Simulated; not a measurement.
# CsBrF₆: the ⁸¹Br central transition at 7.05 and 14.1 T

CsBrF₆, trigonal, space group R3̄ (No. 148). The field gradients at the nuclei come from a PBEsol calculation by the program. ⁸¹Br has spin 3/2. Drawn is its central transition under fast spinning, to second order in the quadrupolar coupling, with 0.54 ppm of broadening; dotted lines mark the isotropic shift.

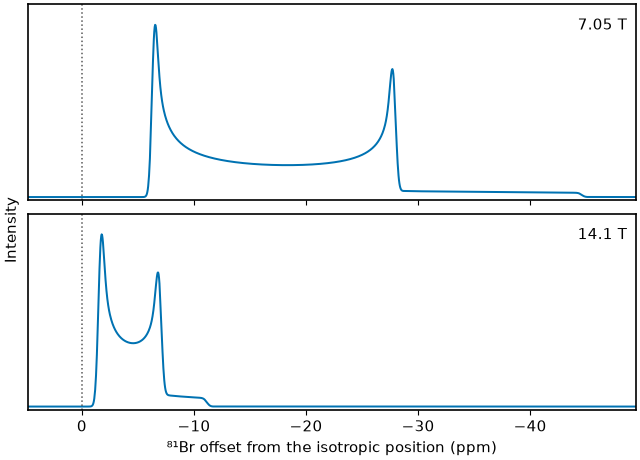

| site | neighbours | atoms in the computed cell | C_Q (MHz) | η |
| --- | --- | --- | --- | --- |
| Br | six F at 1.89 Å | 1 | 2.17 | 0.00 |

One site gives one such line: its steps and horns come from crystallites in all orientations, not from several sites. The second-order effect pulls the line to the right of its isotropic position, the centre of gravity of Br by 17.8 ppm at 7.05 T and by 4.5 ppm at 14.1 T. In ppm it falls with the square of the field, so the line also narrows by the same factor, 4.0.

Cost of the run (SCF and fields at the nuclei, PBEsol, CsBrF6, 8 atoms, k-mesh 4×4×4, cutoff 420 eV): 1.1 s of wall time on 4 threads of Arm Neoverse V1, shared host.
